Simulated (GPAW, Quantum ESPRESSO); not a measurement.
# O K ELNES/XANES of AlHO2 (delta-AlOOH, Pmn2_1) from DFT, part 5 of 6

Aim: the O K edge of AlHO2 (delta-AlOOH, Pmn2_1) by two routes, a Lanczos recursion (XSpectra) and a sum over empty bands (GPAW), to see which features are robust.

Quantum ESPRESSO 7.5 and GPAW 26.7.0; core-hole supercells, plane-wave PAW LDA.

So far. Step 12 (Ground state of the crystal (GPAW)): The mesh shows a gap of 5.91 eV, so the hole is first treated in a charged cell, without the excited electron. Step 13 (Spectrum without a core hole, O atom 3 (GPAW)): Main maxima below 24 eV (height): 8.4 eV (3.22) and 22.4 eV (0.62). 

### Step 15. Spectrum with FCH, O atom 3 (GPAW)

Level of this step: X-ray absorption from dipole matrix elements to empty bands, plane-wave PAW LDA (GPAW).

The holes are 6.3 Å apart. The excited electron is left out and a uniform background balances the charge. After the field has converged, empty bands are computed with the density fixed and the dipole matrix elements are summed.

The input, xas.py:

```python
import numpy as np
from ase import Atoms
from ase.parallel import parprint, paropen
from gpaw import GPAW, PW, FermiDirac, Mixer, MixerDif, setup_paths
from gpaw.test import gen
setup_paths.insert(0, '.')
gen('O', name='fch1s', xcname='LDA', corehole=(1, 0, 1), write_xml=True)
from gpaw.mpi import world
world.barrier()

atoms = Atoms('Al8O16H8',
    cell=[[0, 4.22417, 4.71247],
     [0, -4.22417, 4.71247],
     [5.66406, -4.22417, 0]],
    scaled_positions=[[0.51245, 0.98755, 0.25],
     [0.01245, 0.48755, 0.25],
     [0.26245, 0.23755, 0.75],
     [0.76245, 0.73755, 0.75],
     [0.36255, 0.63745, 0],
     [0.86255, 0.13745, 0],
     [0.11255, 0.88745, 0.5],
     [0.61255, 0.38745, 0.5],
     [0.0511, 0.8019, 0.25],
     [0.5511, 0.3019, 0.25],
     [0.8011, 0.0519, 0.75],
     [0.3011, 0.5519, 0.75],
     [0.1769, 0.1761, 0],
     [0.6769, 0.6761, 0],
     [0.9269, 0.4261, 0.5],
     [0.4269, 0.9261, 0.5],
     [0.45235, 0.70365, 0.25],
     [0.95235, 0.20365, 0.25],
     [0.20235, 0.95365, 0.75],
     [0.70235, 0.45365, 0.75],
     [0.57865, 0.07735, 0],
     [0.07865, 0.57735, 0],
     [0.32865, 0.32735, 0.5],
     [0.82865, 0.82735, 0.5],
     [0.7166, 0.2668, 0.25],
     [0.2166, 0.7668, 0.25],
     [0.4666, 0.5168, 0.75],
     [0.9666, 0.0168, 0.75],
     [0.6418, 0.8416, 0],
     [0.1418, 0.3416, 0],
     [0.3918, 0.0916, 0.5],
     [0.8918, 0.5916, 0.5]],
    pbc=True)
atoms.calc = calc = GPAW(legacy_gpaw=True, mode=PW(500, force_complex_dtype=True), xc='LDA', setups={8: 'fch1s'},
    kpts={'size': (4, 4, 4), 'gamma': True}, occupations=FermiDirac(0.02),
    charge=0, mixer=Mixer(0.1, 5, 50), maxiter=150,
    convergence={'density': 0.0001, 'eigenstates': 1e-6}, txt='scf.txt')
energy = atoms.get_potential_energy() + calc.get_reference_energy()
ef = calc.get_fermi_level()
out = dict(energy=energy, fermi=ef, forces=atoms.get_forces().tolist())
parprint(f'all-electron energy {energy:.4f} eV, Fermi level {ef:.4f} eV')
ev = np.array([[calc.get_eigenvalues(k, s) for k in range(len(calc.get_ibz_k_points()))] for s in range(calc.get_number_of_spins())])
out['homo'], out['lumo'], out['counts'] = ev[ev < ef].max(), ev[ev > ef].min(), sorted(set((ev < ef).sum((0, 2)).tolist()))
out['filled'] = (ev[:, 0] < ef).sum(1).tolist()

from ase.units import Ha
from gpaw.xas import dipole_matrix_elements
nb = int(calc.get_number_of_electrons() / 2) + 137
top, nb = nb, nb + 8 + nb // 12
nscf = calc.fixed_density(kpts={'size': (4, 4, 4), 'gamma': True}, nbands=nb,
    convergence={'bands': top, 'eigenstates': 5e-3}, maxiter=60, txt='nscf.txt')
cell = atoms.cell.array
ops = [cell.T @ U.T @ np.linalg.inv(cell.T) for U in nscf.wfs.kd.symmetry.op_scc]
filled = [64]  # bands filled in the ground state, by spin
E = np.arange(-6, 34, 0.1)
fwhm = np.interp(E, [4, 25], [0.9, 3.5])
Y, X, zero, highest = 0, 0, 1e9, 1e9
for spin in range(nscf.get_number_of_spins()):
    wfs = nscf.wfs
    mine = wfs.bd.get_slice()  # this rank's bands
    A = dipole_matrix_elements(wfs.setups[8])
    eps = np.zeros((wfs.kd.nibzkpts, nb))
    d = np.zeros((3, A.shape[1], wfs.kd.nibzkpts, nb), complex)
    for kpt in wfs.kpt_u:
        if kpt.s == spin and 8 in kpt.P_ani:
            eps[kpt.k, mine] = kpt.eps_n * Ha
            d[:, :, kpt.k, mine] = (kpt.weight * wfs.nspins / 2) ** 0.5 * np.inner(A, kpt.P_ani[8])
    world.sum(eps)
    world.sum(d)
    T = np.einsum('amkn,bmkn->abkn', d, d.conj()).real
    T = sum(np.einsum('ai,ijkn,bj->abkn', R, T, R) for R in ops) / len(ops)
    empty = np.ones_like(eps, bool) & (np.arange(nb) >= filled[spin])
    zero, highest = min(zero, eps[empty].min()), min(highest, eps[:, top - 1].min())
    lines = [(eps, T, empty)] if spin == 0 else lines + [(eps, T, empty)]
for eps, T, empty in lines:
    f = np.einsum('aakn->akn', T).reshape(3, -1)
    x = eps.ravel() - zero
    w = np.interp(x, E, fwhm) / 2.35482
    g = np.exp(-0.5 * ((E[:, None] - x) / w) ** 2) / (w * (2 * np.pi) ** 0.5)
    Y = Y + (f * empty.ravel()) @ g.T
    X = X + (f * ~empty.ravel()) @ g.T
out.update(E=E.round(2).tolist(), xas=Y.tolist(), xes=X.tolist(), zero=zero, valid=highest - zero, nk=len(eps), nb=nb)
for i in range(0, len(E), 10):
    parprint(f'{E[i]:7.2f}', *(f'{v:10.3e}' for v in Y[:, i]))
import json
with paropen('out.json', 'w') as f:
    json.dump(out, f)
```

The run is started by

```console
> OMP_NUM_THREADS=1 mpirun -n 4 gpaw python xas.py
```

Numbers of over 12 decimals in the logs are rounded to 6 here.

Log:

```text
Input parameters:
  convergence: {density: 0.0001,
                eigenstates: 1e-06}
  kpts: {gamma: True,
         size: (4, 4, 4)}
  maxiter: 150
  mixer: {backend: pulay,
          beta: 0.1,
          method: separate,
          nmaxold: 5,
          weight: 50}
  mode: {ecut: 500.0,
         force_complex_dtype: True,
         name: pw}
  occupations: {fixmagmom: False,
                name: fermi-dirac,
                width: 0.02}
  setups: {8: fch1s}

Initialize ...

[... PAW data sets ...]

Reference energy: -84620.264493  # eV

Spin-paired calculation

[... convergence settings ...]
Symmetries present (total): 1
  [... symmetry matrices ...]

64 k-points: 4 x 4 x 4 Monkhorst-Pack grid + [1/8,1/8,1/8]
36 k-points in the irreducible part of the Brillouin zone
       k-points in crystal coordinates                weights
   0:     0.00000000    0.00000000    0.00000000          1/64
   1:     0.00000000    0.00000000    0.25000000          2/64
   2:     0.00000000    0.00000000    0.50000000          1/64
   3:     0.00000000    0.25000000   -0.25000000          2/64
   4:     0.00000000    0.25000000    0.00000000          2/64
   5:     0.00000000    0.25000000    0.25000000          2/64
   6:     0.00000000    0.25000000    0.50000000          2/64
   7:     0.00000000    0.50000000    0.00000000          1/64
   8:     0.00000000    0.50000000    0.25000000          2/64
   9:     0.00000000    0.50000000    0.50000000          1/64
          ...
  35:     0.50000000    0.50000000    0.50000000          1/64

Wave functions: Plane wave expansion
  Cutoff energy: 500.000 eV
  Number of coefficients (min, max): 5694, 5763
  Pulay-stress correction: 0.000000 eV/Ang^3 (de/decut=0.000000)
  Using FFTW library
  Wavefunction extrapolation:
    Improved wavefunction reuse through dual PAW basis

Occupation numbers: Fermi-Dirac:
  width: 0.0200  # eV

Eigensolver
   Davidson(niter=2)

Densities:
  Coarse grid: 35*35*40 grid
  Fine grid: 70*70*80 grid
  Total Charge: 1.000000

Density mixing:
  Method: separate
  Backend: pulay
  Linear mixing parameter: 0.1
  old densities: 5
  Width of damping distribution: 1.1
  Damping of long wavelength oscillations: 50

[... Hamiltonian set-up ...]
Number of atoms: 32
Number of atomic orbitals: 104
Number of bands in calculation: 81
Number of valence electrons: 128
Bands to converge: occupied

... initialized

Initializing position-dependent things.

Density initialized from atomic densities
Creating initial wave functions:
  81 bands from LCAO basis set

          HO Al OHO
            Al     Al
             O H    O H
          AlO OO Al  O
            H      H
          O O AlOO O
           O
            Al     Al

Atomic positions and initial magnetic moments

Positions:
   0 Al     1.416015   -3.062946    7.068705    ( 0.0000,  0.0000,  0.0000)
   1 Al     1.416015   -3.062946    2.356235    ( 0.0000,  0.0000,  0.0000)
   2 Al     4.248045   -3.062946    2.356235    ( 0.0000,  0.0000,  0.0000)
   3 Al     4.248045   -3.062946    7.068705    ( 0.0000,  0.0000,  0.0000)
   4 Al     0.000000   -1.161224    4.712470    ( 0.0000,  0.0000,  0.0000)
   5 Al     0.000000    3.062946    4.712470    ( 0.0000,  0.0000,  0.0000)
   6 Al     2.832030   -5.385394    4.712470    ( 0.0000,  0.0000,  0.0000)
[...]
29 H      0.000000   -0.843989    2.278008    ( 0.0000,  0.0000,  0.0000)
  30 H      2.832030   -0.843989    2.278008    ( 0.0000,  0.0000,  0.0000)
  31 H      2.832030   -0.843989    6.990478    ( 0.0000,  0.0000,  0.0000)

Unit cell:
           periodic     x           y           z      points  spacing
  1. axis:    yes    0.000000    4.224170    4.712470    35     0.1571
  2. axis:    yes    0.000000   -4.224170    4.712470    35     0.1571
  3. axis:    yes    5.664060   -4.224170    0.000000    40     0.1416

  Lengths:   6.328585   6.328585   7.065776
  Angles:   66.481829 113.518171  83.744912

Effective grid spacing dv^(1/3) = 0.1663

iter:   1  -268.011507
iter:   2  -260.055919   -1.36  -0.79
iter:   3  -249.948073   -0.95  -0.89
iter:   4  -249.904527   -1.80  -1.23
iter:   5  -249.703135   -1.97  -1.47
iter:   6  -249.665142   -2.85  -2.21
iter:   7  -249.640958c  -3.66  -2.29
iter:   8  -249.643212c  -3.74  -2.65
iter:   9  -249.638212c  -4.02  -2.74
iter:  10  -249.638023c  -5.61  -3.20
iter:  11  -249.637952c  -6.28c -3.41
iter:  12  -249.637982c  -5.74  -3.51
iter:  13  -249.637947c  -5.95  -3.59
iter:  14  -249.637940c  -6.28c -3.89
iter:  15  -249.637926c  -6.59c -3.97
iter:  16  -249.637926c  -7.75c -4.47c

Converged after 16 iterations.

Dipole moment: (-0.595385, -0.698872, 1.518213) |e|*Ang

Energy contributions relative to reference atoms: (reference = -84620.264493)

Kinetic:       +173.688835
Potential:     -178.883605
External:        +0.000000
XC:            -244.838045
Entropy (-ST):   -0.000000
Local:           +0.394890
SIC:             +0.000000
--------------------------
Free energy:   -249.637926
Extrapolated:  -249.637926

Showing only first 2 kpts
 Kpt  Band  Eigenvalues  Occupancy
  0    62      4.93905    2.00000
  0    63      5.21253    2.00000
  0    64     10.66219    0.00000
  0    65     13.79022    0.00000

  1    62      4.89065    2.00000
  1    63      5.10788    2.00000
  1    64     11.26180    0.00000
[...]
Fermi level: 6.00076

Gap: 5.450 eV
Transition (v -> c):
  (s=0, k=0, n=63, [0.00, 0.00, 0.00]) -> (s=0, k=0, n=64, [0.00, 0.00, 0.00])
No difference between direct/indirect transitions

Forces in eV/Ang:
  0 Al    0.00000   -0.50829    0.46148
  1 Al    0.00000    1.57560   -2.59760
  2 Al    0.05758   -0.11247   -0.26735
  3 Al   -0.05758   -0.11247   -0.26735
  4 Al   -0.35453    0.51358   -0.23590
  5 Al   -2.52959   -1.84977    1.04885
  6 Al    2.52959   -1.84977    1.04885
[...]
29 H     0.06374   -0.15093    0.09293
 30 H    -0.06374   -0.15093    0.09293
 31 H     0.23035   -0.31023   -0.00948
Scalar-relativistic atomic LDA calculation for O (Oxygen, Z=8)
Core hole in 1s state (1s occupation: 1.0)
300 radial gridpoints.
|------------------------------------------------|
|------------------------------------------------|
[... the atom generator's iteration count ...]

Energy contributions:
-------------------------
Kinetic:      +54.046737
XC:            -5.876031
Potential:   -102.458324
-------------------------
Total:        -54.287618

state      eigenvalue         ekin         rmax
-----------------------------------------------
1s^1.0 :   -21.731873    30.611423        0.127
2s^2.0 :    -1.594915     4.066245        0.801
2p^4.0 :    -1.067100     3.825706        0.682
-----------------------------------------------
(units: Bohr and Hartree)

Generating PAW setup
Kinetic energy of the core from tauc = 30.636371
Cutoffs:
rc(s)=1.300
rc(p)=1.130
rc(d)=1.170
rc(vbar)=1.300
rc(comp)=1.260
rc(nct)=1.300

Kinetic energy of the core states: 30.611423
Charge: 1.0
Core electrons: 1.0
Valence electrons: 6.0
Pseudo-core charge: 0.000198
Shape function alpha=6.299
Pseudo-electron charge 5.280306
state    eigenvalue         norm
--------------------------------
2s(2) :    -1.594915     1.065643
*s    :    -0.594915
2p(4) :    -1.067100     0.787205
*p    :    -0.067100
*d    :     0.000000
--------------------------------

Diagonalizing with gridspacing h=0.050

state   all-electron     PAW
-------------------------------
2s:      -1.594915    -1.596334
2p:      -1.067100    -1.073375
*d:                   -0.060686
*f:                   -0.013559
-------------------------------
all-electron energy -84869.9024 eV, Fermi level 6.0008 eV
[...]
31.00  6.299e-05  4.873e-05  5.553e-05
  32.00  5.887e-05  5.375e-05  5.830e-05
  33.00  4.929e-05  5.503e-05  5.676e-05
```

The O K spectrum, O atom 3, full core hole (charged cell) (energy from the lowest empty level; intensity scaled to a mean of 1 over the first 20 eV; polarised curves are means over the symmetry-equivalent atoms):

| E (eV) | isotropic | ε ∥ x | ε ∥ y | ε ∥ z |
| --- | --- | --- | --- | --- |
| -2.0 | 0.00 | 0.00 | 0.00 | 0.00 |
| -0.5 | 0.00 | 0.00 | 0.00 | 0.00 |
| 1.0 | 0.13 | 0.05 | 0.16 | 0.17 |
| 2.5 | 2.03 | 1.83 | 2.00 | 2.26 |
| 4.0 | 2.98 | 2.63 | 3.69 | 2.62 |
| 5.5 | 1.91 | 1.49 | 1.83 | 2.42 |
| 7.0 | 2.05 | 1.65 | 2.63 | 1.87 |
| 8.5 | 0.94 | 0.78 | 1.23 | 0.82 |
| 10.0 | 0.48 | 0.50 | 0.49 | 0.46 |
| 11.5 | 0.23 | 0.26 | 0.15 | 0.29 |
| 13.0 | 0.26 | 0.46 | 0.09 | 0.22 |
| 14.5 | 0.35 | 0.52 | 0.19 | 0.34 |
| 16.0 | 0.39 | 0.36 | 0.39 | 0.42 |
| 17.5 | 0.45 | 0.37 | 0.52 | 0.44 |
| 19.0 | 0.50 | 0.49 | 0.54 | 0.48 |
| 20.5 | 0.56 | 0.61 | 0.53 | 0.55 |
| 22.0 | 0.59 | 0.66 | 0.55 | 0.56 |
| 23.5 | 0.52 | 0.60 | 0.49 | 0.46 |
| 25.0 | 0.44 | 0.54 | 0.38 | 0.41 |
| 26.5 | 0.48 | 0.60 | 0.38 | 0.46 |
| 28.0 | 0.54 | 0.68 | 0.43 | 0.51 |

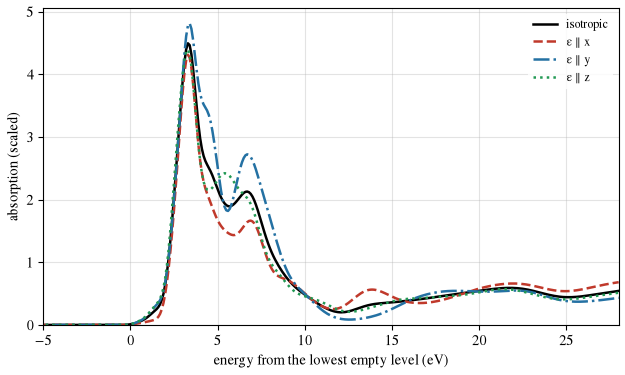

The O K edge, O atom 3, full core hole (charged cell): main maxima at 3.3, 6.7 and 21.8 eV.

Main maxima below 24 eV (height): 3.3 eV (4.49), 6.7 eV (2.13) and 21.8 eV (0.59). 

The hole costs E(hole) − E(ground) = 527.99 eV, and the lowest empty level of the hole cell on the spectrum's mesh lies at 10.66 eV, which puts the zero at 538.65 eV. With the free-atom term of -8.83 eV for this edge, the photon energy is 529.82 eV.

(Continued in part 6 of 6.)

[Banner, clock and machine lines of the logs are left out without a mark of their own.]

[Logs are printed without paths, hosts, clocks, repeated set-up lines and the standing remarks that a program may print on its own settings, such as how far it seeks lower states.]

[Hosts, paths, dates, database ids (printed as entryN), source tags and the programs' standing remarks are cut or masked in the printed files.]

[Lists of maxima count a maximum above −3 eV only where it reaches 4 % of the highest in the window and stands out from its surroundings by 2 % of it (1.5 % where it reaches 55 %); shoulders and weaker maxima are passed over, and of the rest the first, up to two pre-edge ones and the few strongest are named.]
